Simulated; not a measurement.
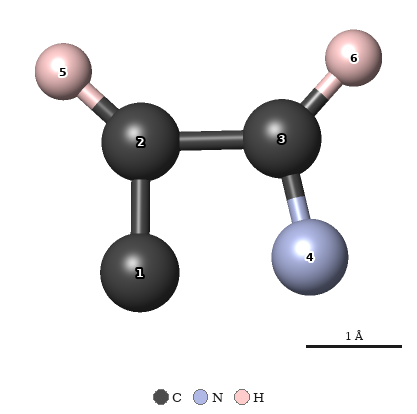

The input geometry (ball-and-stick view, seen at a tilt; atoms are numbered from 1 in the order of the input).

# C3H2N (charge −1): geometry relaxation

C3H2N, charge −1, computed with RKS PBE0-D4/def2-TZVPD.

Figures and captions count atoms from 1; the log counts them from 0 in places.

**Output**
```
Functional definition: PBE0
  name "PBE0"
  cite "Adamo & Barone, J. Chem. Phys. 110, 6158 (1999) doi:10.1063/1.478522"
  cite "Perdew, Burke & Ernzerhof, Phys. Rev. Lett. 77, 3865 (1996) doi:10.1103/PhysRevLett.77.3865"
  parent pbe
  parameter a = 0.25
  parameter kappa = 0.804
  parameter beta = 0.06672455060314922
  exchange = (1 - a)*pbe_x(kappa = kappa, mu = beta*pi^2/3) + a*exact_x
  correlation = pbe_c(beta = beta)
803 factors; their error is unknown
mean field evaluation 1: about -4623.0553 eV, gradient 2.6e1 eV
mean field evaluation 2: about -4621.9667 eV, gradient 3.3e1 eV
mean field evaluation 4: about -4624.6661 eV, gradient 4.4e0 eV
mean field evaluation 8: about -4624.7081 eV, gradient 5.0e-1 eV
mean field evaluation 16: about -4624.7085 eV, gradient 3.3e-5 eV
mean field -4624.70848562 eV, -169.9549021065 hartree, gradient 1.5e-5 eV, S^2 0.000000; 0 other end points of the search recorded, 0 dependent functions left out
the calculation of the forces begins
reference -4624.70851594 eV, -169.9549032206 hartree; 14, 14 occupied and 152, 152 virtual orbitals, 803 factors
relax step   1: F+E_penalty+E_count = -4624.81156869 eV  Δ(F+E_penalty+E_count) = +0.000e0 eV  max|allowed force component| = 1.063e0 eV/Å  Δτ_max = 0.0000 Å  (32 SCF iters, accepted)
these checks for a lower state are left out or cut short: starts, cluster_reference, orbital_swaps, neighbouring_geometries, increment
803 factors; their error is unknown
mean field -4624.74219757 eV, -169.9561409977 hartree, gradient 2.6e-5 eV, S^2 0.000000; 0 other end points of the search recorded, 0 dependent functions left out
the calculation of the forces begins
reference -4624.74222780 eV, -169.9561421088 hartree; 14, 14 occupied and 152, 152 virtual orbitals, 803 factors
relax step   2: F+E_penalty+E_count = -4624.84532873 eV  Δ(F+E_penalty+E_count) = -3.376e-2 eV  max|allowed force component| = 3.804e-1 eV/Å  Δτ_max = 0.0174 Å  (36 SCF iters, accepted)
these checks for a lower state are left out or cut short: starts, cluster_reference, orbital_swaps, neighbouring_geometries, increment
803 factors; their error is unknown
mean field evaluation 32: about -4624.7487 eV, gradient 2.6e-5 eV
mean field -4624.74867381 eV, -169.9563789951 hartree, gradient 2.6e-5 eV, S^2 0.000000; 0 other end points of the search recorded, 0 dependent functions left out
the calculation of the forces begins
reference -4624.74870401 eV, -169.9563801052 hartree; 14, 14 occupied and 152, 152 virtual orbitals, 803 factors
relax step   3: F+E_penalty+E_count = -4624.85169526 eV  Δ(F+E_penalty+E_count) = -6.367e-3 eV  max|allowed force component| = 1.495e-1 eV/Å  Δτ_max = 0.0126 Å  (36 SCF iters, accepted)
these checks for a lower state are left out or cut short: starts, cluster_reference, orbital_swaps, neighbouring_geometries, increment
803 factors; their error is unknown
mean field -4624.75003725 eV, -169.9564291007 hartree, gradient 2.7e-5 eV, S^2 0.000000; 0 other end points of the search recorded, 0 dependent functions left out
the calculation of the forces begins
reference -4624.75006746 eV, -169.9564302108 hartree; 14, 14 occupied and 152, 152 virtual orbitals, 803 factors
relax step   4: F+E_penalty+E_count = -4624.85303709 eV  Δ(F+E_penalty+E_count) = -1.342e-3 eV  max|allowed force component| = 1.189e-1 eV/Å  Δτ_max = 0.0084 Å  (36 SCF iters, accepted)
these checks for a lower state are left out or cut short: starts, cluster_reference, orbital_swaps, neighbouring_geometries, increment
803 factors; their error is unknown
mean field -4624.75104892 eV, -169.9564662790 hartree, gradient 1.5e-5 eV, S^2 0.000000; 0 other end points of the search recorded, 0 dependent functions left out
the calculation of the forces begins
reference -4624.75107913 eV, -169.9564673890 hartree; 14, 14 occupied and 152, 152 virtual orbitals, 803 factors
relax step   5: F+E_penalty+E_count = -4624.85391773 eV  Δ(F+E_penalty+E_count) = -8.806e-4 eV  max|allowed force component| = 5.817e-2 eV/Å  Δτ_max = 0.0078 Å  (38 SCF iters, accepted)
these checks for a lower state are left out or cut short: starts, cluster_reference, orbital_swaps, neighbouring_geometries, increment
803 factors; their error is unknown
mean field -4624.75128286 eV, -169.9564748761 hartree, gradient 1.4e-5 eV, S^2 0.000000; 0 other end points of the search recorded, 0 dependent functions left out
the calculation of the forces begins
reference -4624.75131306 eV, -169.9564759859 hartree; 14, 14 occupied and 152, 152 virtual orbitals, 803 factors
relax step   6: F+E_penalty+E_count = -4624.85411882 eV  Δ(F+E_penalty+E_count) = -2.011e-4 eV  max|allowed force component| = 1.714e-2 eV/Å  Δτ_max = 0.0026 Å  (38 SCF iters, accepted)
these checks for a lower state are left out or cut short: starts, cluster_reference, orbital_swaps, neighbouring_geometries, increment
803 factors; their error is unknown
mean field -4624.75129093 eV, -169.9564751726 hartree, gradient 1.4e-5 eV, S^2 0.000000; 0 other end points of the search recorded, 0 dependent functions left out
the calculation of the forces begins
reference -4624.75132113 eV, -169.9564762824 hartree; 14, 14 occupied and 152, 152 virtual orbitals, 803 factors
relax step   7: F+E_penalty+E_count = -4624.85413007 eV  Δ(F+E_penalty+E_count) = -1.124e-5 eV  max|allowed force component| = 5.203e-3 eV/Å  Δτ_max = 0.0010 Å  (38 SCF iters, accepted)
these checks for a lower state are left out or cut short: starts, cluster_reference, orbital_swaps, neighbouring_geometries, increment
803 factors; their error is unknown
mean field evaluation 64: about -4624.7513 eV, gradient 3.2e-4 eV
mean field -4624.75129742 eV, -169.9564754111 hartree, gradient 1.4e-5 eV, S^2 0.000000; 0 other end points of the search recorded, 0 dependent functions left out
the calculation of the forces begins
reference -4624.75132762 eV, -169.9564765208 hartree; 14, 14 occupied and 152, 152 virtual orbitals, 803 factors
relax step   8: F+E_penalty+E_count = -4624.85413126 eV  Δ(F+E_penalty+E_count) = -1.187e-6 eV  max|allowed force component| = 5.173e-3 eV/Å  Δτ_max = 0.0007 Å  (38 SCF iters, accepted)
these checks for a lower state are left out or cut short: starts, cluster_reference, orbital_swaps, neighbouring_geometries, increment
803 factors; their error is unknown
mean field -4624.75129583 eV, -169.9564753528 hartree, gradient 1.4e-5 eV, S^2 0.000000; 0 other end points of the search recorded, 0 dependent functions left out
the calculation of the forces begins
reference -4624.75132603 eV, -169.9564764626 hartree; 14, 14 occupied and 152, 152 virtual orbitals, 803 factors
relax step   9: F+E_penalty+E_count = -4624.85413214 eV  Δ(F+E_penalty+E_count) = -8.823e-7 eV  max|allowed force component| = 4.805e-4 eV/Å  Δτ_max = 0.0002 Å  (38 SCF iters, accepted)
803 factors; their error is unknown
mean field evaluation 96: about -4624.7513 eV, gradient 2.1e-4 eV
```

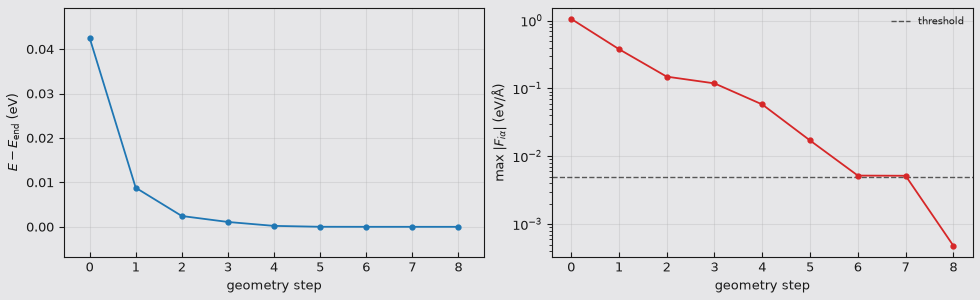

Progress of the relaxation, step by step (the first geometry is step 0 here and step 1 in the log).

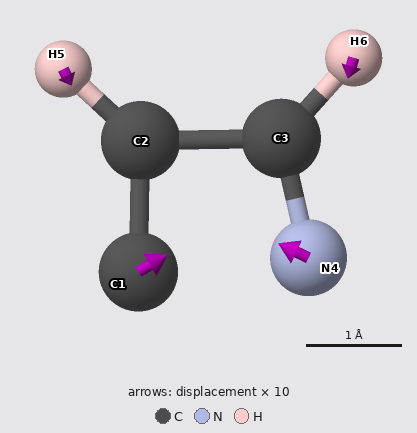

The starting structure with the displacements as pink arrows, magnified 10 times (ball-and-stick view, seen at a tilt). The two geometries are laid on each other by the best rigid fit. The largest move after the best rigid fit is that of C1, 0.036 Å. By element the largest moves are C 0.036 Å, N 0.036 Å, H 0.023 Å. Among the contacts that change: C3–H6 1.140 → 1.118 Å, C2–H5 1.109 → 1.090 Å, C3–N4 1.289 → 1.272 Å, C1–C2 1.381 → 1.364 Å. After 8 geometry steps the energy has fallen by 0.043 eV. The largest force component goes from 1.1 to 0.00048 eV/Å. (Atoms are counted from 1 in the order of the input.)

```
mean field -4624.75129583 eV, -169.9564753528 hartree, gradient 1.4e-5 eV, S^2 0.000000; 1 other end points of the search recorded, 0 dependent functions left out
the calculation of the forces begins
reference -4624.75132603 eV, -169.9564764626 hartree; 14, 14 occupied and 152, 152 virtual orbitals, 803 factors
Total energy: -4624.85416234 eV, -169.9602556271 hartree
Atom 0 at    -0.666260    -0.233969    -1.239321 Å, force    -0.000240    -0.000120    -0.000077 eV/Å
Atom 1 at     0.377578     0.362483    -0.594341 Å, force     0.000295     0.000104     0.000279 eV/Å
Atom 2 at    -0.085612    -0.182302     0.699366 Å, force    -0.000481    -0.000118    -0.000230 eV/Å
Atom 3 at    -1.120653    -0.821215     0.327722 Å, force     0.000423     0.000183     0.000147 eV/Å
Atom 4 at     1.201688     0.985383    -0.942420 Å, force    -0.000015    -0.000025    -0.000008 eV/Å
Atom 5 at     0.293258    -0.110381     1.748993 Å, force     0.000018    -0.000024    -0.000110 eV/Å
Dipole moment:     0.602770     0.298406     0.632005 e Å
```

**Trajectory as extended XYZ (Å, eV, eV/Å), 9 frames, from step=1 to step=9**
```
6
Properties=species:S:1:pos:R:3:forces:R:3 step=1 energy=-4624.81157
C    -0.6699   -0.2302   -1.2750    0.5361   0.2360   0.7318
C     0.3763    0.3619   -0.5958   -0.3300  -0.1729  -0.2972
C    -0.0896   -0.1851    0.6992   -0.6301  -0.4185  -0.0428
N    -1.1429   -0.8399    0.3484    1.0631   0.7293  -0.0390
H     1.2179    0.9964   -0.9417   -0.4454  -0.3392   0.2008
H     0.3080   -0.1031    1.7649   -0.1937  -0.0346  -0.5536
6
Properties=species:S:1:pos:R:3:forces:R:3 step=2 energy=-4624.84533
C    -0.6639   -0.2278   -1.2644    0.1362   0.0239   0.3804
C     0.3741    0.3598   -0.5929   -0.0916  -0.0357  -0.1401
C    -0.0891   -0.1839    0.6971   -0.1458  -0.1145   0.0527
N    -1.1304   -0.8312    0.3453    0.2878   0.2278  -0.1625
H     1.2057    0.9865   -0.9342   -0.1223  -0.0920   0.0523
H     0.3036   -0.1034    1.7492   -0.0643  -0.0096  -0.1829
6
Properties=species:S:1:pos:R:3:forces:R:3 step=3 energy=-4624.85170
C    -0.6616   -0.2290   -1.2521   -0.0873  -0.0731   0.1031
C     0.3743    0.3599   -0.5914    0.0589   0.0427  -0.0506
C    -0.0875   -0.1841    0.6964    0.0109   0.0142   0.0775
N    -1.1250   -0.8253    0.3388   -0.0067   0.0115  -0.1495
H     1.2003    0.9834   -0.9340    0.0179   0.0112  -0.0065
H     0.2995   -0.1048    1.7423    0.0064  -0.0065   0.0261
6
Properties=species:S:1:pos:R:3:forces:R:3 step=4 energy=-4624.85304
C    -0.6627   -0.2305   -1.2476   -0.0685  -0.0570   0.0848
C     0.3755    0.3610   -0.5932    0.0320   0.0068   0.0477
C    -0.0875   -0.1849    0.7006    0.1189   0.1122  -0.0592
N    -1.1220   -0.8220    0.3318   -0.1054  -0.0696  -0.0710
H     1.1993    0.9836   -0.9396    0.0432   0.0287  -0.0078
H     0.2974   -0.1072    1.7480   -0.0202  -0.0211   0.0055
6
Properties=species:S:1:pos:R:3:forces:R:3 step=5 energy=-4624.85392
C    -0.6650   -0.2321   -1.2403   -0.0404  -0.0357  -0.0066
C     0.3772    0.3617   -0.5929    0.0242   0.0277   0.0076
C    -0.0876   -0.1816    0.7006    0.0128  -0.0224  -0.0582
N    -1.1209   -0.8230    0.3269    0.0062   0.0206   0.0265
H     1.2008    0.9839   -0.9420    0.0172   0.0154   0.0042
H     0.2956   -0.1090    1.7478   -0.0200  -0.0057   0.0264
6
Properties=species:S:1:pos:R:3:forces:R:3 step=6 energy=-4624.85412
C    -0.6664   -0.2341   -1.2394   -0.0043  -0.0017  -0.0072
C     0.3774    0.3624   -0.5946   -0.0030  -0.0051   0.0171
C    -0.0859   -0.1825    0.6991    0.0036   0.0032  -0.0050
N    -1.1211   -0.8215    0.3277    0.0082   0.0052   0.0023
H     1.2019    0.9853   -0.9411    0.0018   0.0026  -0.0078
H     0.2942   -0.1096    1.7484   -0.0062  -0.0043   0.0006
6
Properties=species:S:1:pos:R:3:forces:R:3 step=7 energy=-4624.85413
C    -0.6664   -0.2340   -1.2394    0.0009   0.0005   0.0005
C     0.3774    0.3624   -0.5944    0.0052   0.0041  -0.0030
C    -0.0856   -0.1823    0.6993   -0.0014  -0.0017   0.0040
N    -1.1206   -0.8212    0.3276   -0.0016  -0.0017   0.0037
H     1.2017    0.9853   -0.9420   -0.0008  -0.0002  -0.0019
H     0.2935   -0.1102    1.7489   -0.0024  -0.0010  -0.0033
6
Properties=species:S:1:pos:R:3:forces:R:3 step=8 energy=-4624.85413
C    -0.6662   -0.2339   -1.2392   -0.0031  -0.0017  -0.0024
C     0.3777    0.3625   -0.5944   -0.0007  -0.0014   0.0052
C    -0.0856   -0.1823    0.6994    0.0014   0.0011  -0.0011
N    -1.1207   -0.8212    0.3278    0.0011   0.0013  -0.0030
H     1.2017    0.9854   -0.9426    0.0000  -0.0001   0.0005
H     0.2931   -0.1105    1.7490    0.0013   0.0008   0.0009
6
Properties=species:S:1:pos:R:3:forces:R:3 step=9 energy=-4624.85413
C    -0.6663   -0.2340   -1.2393   -0.0002  -0.0001  -0.0001
C     0.3776    0.3625   -0.5943    0.0003   0.0001   0.0003
C    -0.0856   -0.1823    0.6994   -0.0005  -0.0001  -0.0002
N    -1.1207   -0.8212    0.3277    0.0004   0.0002   0.0001
H     1.2017    0.9854   -0.9424    0.0000   0.0000   0.0000
H     0.2933   -0.1104    1.7490    0.0000   0.0000  -0.0001
```

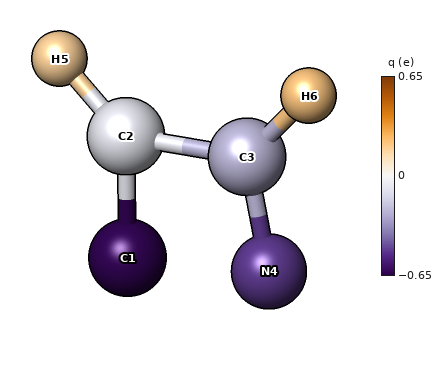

Mulliken charges, as the colour of each atom (ball-and-stick view, seen at a tilt; atoms are numbered from 1 in the order of the input). By element: C −0.62 to −0.06, N −0.48 and H +0.17 to +0.21 e.

This output came from the following input.

**Input file**
```yaml
crystal:
  periodic: [false, false, false]
  atoms:
    - {symbol: C, position_ang: [-0.669879, -0.230165, -1.275044]}
    - {symbol: C, position_ang: [0.376340, 0.361921, -0.595801]}
    - {symbol: C, position_ang: [-0.089559, -0.185107, 0.699248]}
    - {symbol: N, position_ang: [-1.142857, -0.839893, 0.348360]}
    - {symbol: H, position_ang: [1.217908, 0.996355, -0.941701]}
    - {symbol: H, position_ang: [0.308047, -0.103113, 1.764937]}
basis:
  gaussian: {orbitals: def2-TZVPD}
total_charge: -1
hamiltonian: {xc: pbe0, dispersion: d4}
relax: {f_tol: 0.005, max_steps: 200}
```

Run as:
```bash
dft run in.yaml --threads 2 --pin off --events-out ev --progress --plain --max-ram 4352MiB
```

**Results in brief**

| quantity | value |
| --- | --- |
| outcome | converged |
| total energy | −4624.8542 eV |
| mean-field energy | −4624.7513 eV |
| dispersion energy | −0.1028 eV |
| SCF solution under orbital rotations | stable |
| largest force (length of the vector) at the end | 0.001 eV/Å |
| hardware | 2 threads of Arm Neoverse V1, 95 GiB of memory available, shared host |
| wall time | 27 s (CPU time 51 s) |
| peak memory | 0.27 GiB |
